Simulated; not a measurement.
# SiC (P6_3mc):N_i (void), thermodynamic levels from a 108-atom cell, part 2 of 2

Aim: at which Fermi levels does N_i (void) in SiC (P6_3mc) change its charge? The model is a cell of 108 host atoms with 1 N put in.

Place-levels on r2SCAN runs: charge-transition levels and formation energies with image-charge correction and potential alignment at the atomic sites; PAW set soft_1.

So far: The structure; Charge states; Levels against the band edges, r2SCAN.

## (3) Levels against the band edges, r2SCAN (continued)

Levels between the charges placed, in eV above the valence top:

```
        gap (eV)  (+1/0)  (0/−1)
r2SCAN      2.37    0.96    1.40
```

Corrections by state:

```
charge  moment (μB)  image terms and alignment (eV)  band filling (eV)                                  ε used  over the lowest of its charge, as the program ranks them, band filling apart (eV)
    +1          0.0                           0.220                  -  principal values (10.43, 10.43, 10.95)                                                                              0.000
     0          1.0                           0.000                  -                                       -                                                                              0.000
    −1          0.0                           0.097                  -  principal values (10.43, 10.43, 10.95)                                                                              0.000
```

The charged structures listed were also run neutral, and place-levels reads from each pair, by the potential or the spins, how wide the charge is by which they differ; that can be the carrier of either run.

```
charge  rms radius (Å)  spread where it is widest against the cell (Å)  wide from (Å)  reading
    +1             1.6                                            1.22           1.39   narrow
    −1             2.0                                            1.42           1.39     wide
```

The neutral runs of these pairs need not share the spin of the lowest neutral state, and very wide values only mean spread over the cell.

From the program's caveats on the states, each cut to its opening words:

- charge +1: the host's ions (past the first shell or, of a walk that freed a part, those that it held) aren't shown at rest: they stand up to 0.263 Å off their sites, 2.86 [...]
- charge 0 (1 μB): its sublattices stand up to 0.0273 Å off the host's, which by the two runs' forces adds about +0.01 eV to its energy against the host's, and moves the band [...]
- charge 0 (1 μB): flagged: stability check not made
- charge −1: it parts from the run at its places by a charge that spreads by about 1.4 Å along one vector (1.4 Å or more is wide), by its potential at epsilon [7.09, 7.09, [...]
- charge −1: the far atoms show a dipole or second moment of the defect's charge, for which the correction takes or leaves out 0.104 eV: further moments aren't read, and [...]

The host's formation energy from the elements is -0.356 eV per atom; it sets how far the chemical potentials can move.

Limit set by the element alone; other compounds of these elements are not counted. Chemical potentials from the elements' reference states: C 0.00 eV, Si -0.71 eV, N 0.00 eV. Formation energy by charge state (C-rich; gap 2.37 eV):

```
charge  at valence top (eV)  at conduction bottom (eV)  correction included (eV)
    +1                 3.51                       5.88                      0.22
     0                 4.47                       4.47                      0.00
    −1                 5.87                       3.50                      0.10
```

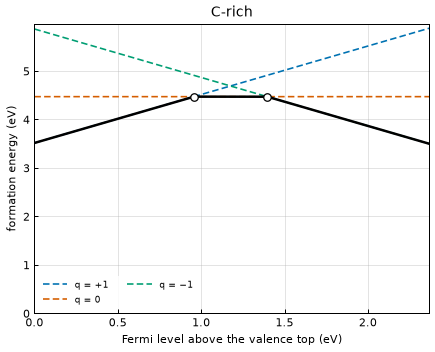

Formation energy against Fermi level; the thick line follows the lowest charge state and circles mark the transition levels.

Limit set by the element alone; other compounds of these elements are not counted. Chemical potentials from the elements' reference states: Si 0.00 eV, C -0.71 eV, N 0.00 eV. Formation energy by charge state (Si-rich; gap 2.37 eV):

```
charge  at valence top (eV)  at conduction bottom (eV)  correction included (eV)
    +1                 3.51                       5.88                      0.22
     0                 4.47                       4.47                      0.00
    −1                 5.87                       3.50                      0.10
```

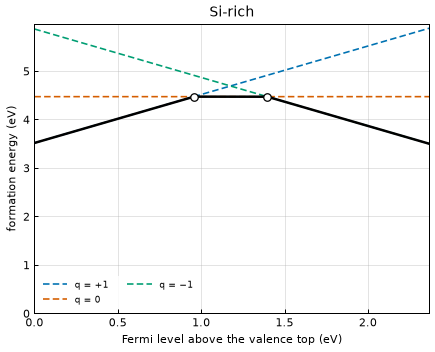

Formation energy against Fermi level; the thick line follows the lowest charge state and circles mark the transition levels.

## (4) Effect of the sampling

The relaxations' own energies give the levels at their sampling, for comparison.

Contents of levels.relax_mesh.yaml:

```yaml
host:
  run: host.relax.run
states: [qm1.relax.run, q0_M1.relax.run, qp1.relax.run]
chemical_potentials:
  "N":
    energy: -384.814403
    dataset: "<sha256 of the dataset>"
```

The run is started by

```sh
dft place-levels levels.relax_mesh.yaml -- --threads 4 --pin off --max-ram 15073MiB
```

What it wrote:

```text
(+1/0) 0.991 eV above the valence edge, 1.387 eV under the conduction edge
(0/-1) 1.516 eV above the valence edge, 0.862 eV under the conduction edge
formation energy of charge +1: +3.608 eV with the Fermi level at the valence edge
formation energy of charge 0: +4.599 eV with the Fermi level at the valence edge
formation energy of charge -1: +6.115 eV with the Fermi level at the valence edge
  edges by r2scan, gap 2.378 eV; the host is sampled to repeats of 16.00 Å
[... the lines on each state left out ...]
```

It took 0.16 s on 4 threads of Arm Neoverse V1, shared host.

Levels between neighbouring charges, in eV above the valence top:

```
                        gap (eV)  (+1/0)  (0/−1)
one point at (¼, ¼, ¼)      2.38    0.99    1.52
  a 2×2×2 shifted mesh      2.37    0.96    1.40
```

Going from one point at (¼, ¼, ¼) to a 2×2×2 shifted mesh moves the levels that carry no band-filling term by up to 0.12 eV and formation energies against the elements by up to 0.25 eV.

## (5) What came out

- gap of the host: 2.37 eV (r2SCAN)
- level (plus 1/0): 0.96 eV above the valence top
- level (0/minus 1): 1.40 eV above the valence top
- lowest of the charges placed, just above the valence top (0.02 eV): +1
- lowest of the charges placed, just below the conduction bottom (0.02 eV): −1
- lowest formation energy at mid-gap of the charges run, C-rich: 4.47 eV
- lowest formation energy at mid-gap of the charges run, Si-rich: 4.47 eV

What this shows: Of the charges placed (−1, 0 and +1), the lowest changes at 0.96 eV (+1/0) and 1.40 eV (0/−1) above the valence top, in a gap of 2.37 eV. Charges above +1 and below −1 were not placed, so these runs say nothing of levels that involve them. States placed: +1 at 0 μB; 0 at 1 μB; −1 at 0 μB. Other spin states or structures, where not listed, weren't placed. At charge −1, 0 and +1 the atom put in ends up to 1.6 Å from its starting place, so the name tells the start alone and the levels can join different sites. N is taken at its element; compounds, which aren't counted here, bound the chemical potentials and would shift these formation energies. Going from one point at (¼, ¼, ¼) to a 2×2×2 shifted mesh moves the levels that carry no band-filling term by up to 0.12 eV and formation energies against the elements by up to 0.25 eV. Limits: r2SCAN makes the gap too small and tends to spread out bound carriers; where a gas molecule sets a chemical potential or the host's formation energy, its binding is uncorrected; force components of up to 0.36 eV/Å remain in a run at the final settings.

Computed beside measured:

```
                             quantity  measured           r2SCAN
band gap (least gap of the host) (eV)      3.03  2.37 (-0.66 eV)
```

Measured values from arxiv:1806.04908 (2018).

Verdict: The band gap is off by -0.66 eV: a clear miss. Local and semilocal functionals usually give gaps below the measured ones. Zero-point and thermal motion shift the measured gap.

[Logs are printed without paths, hosts, clocks, repeated set-up lines and the standing remarks that a program may print on its own settings, such as how far it seeks lower states.]

[Hosts, paths, dates, database ids (printed as entryN), source tags and the programs' standing remarks are cut or masked in the printed files.]

[Where a table of states has a column of steps, it counts the stored structures, which are thinned; the runs took as many ionic steps or more.]

[A defect's name tells the site on which it was built; relaxed atoms can leave that site.]

[For some hosts the program warned that the k-mesh of the response run may be too coarse for force constants and the static dielectric constant; such warnings are not shown here.]
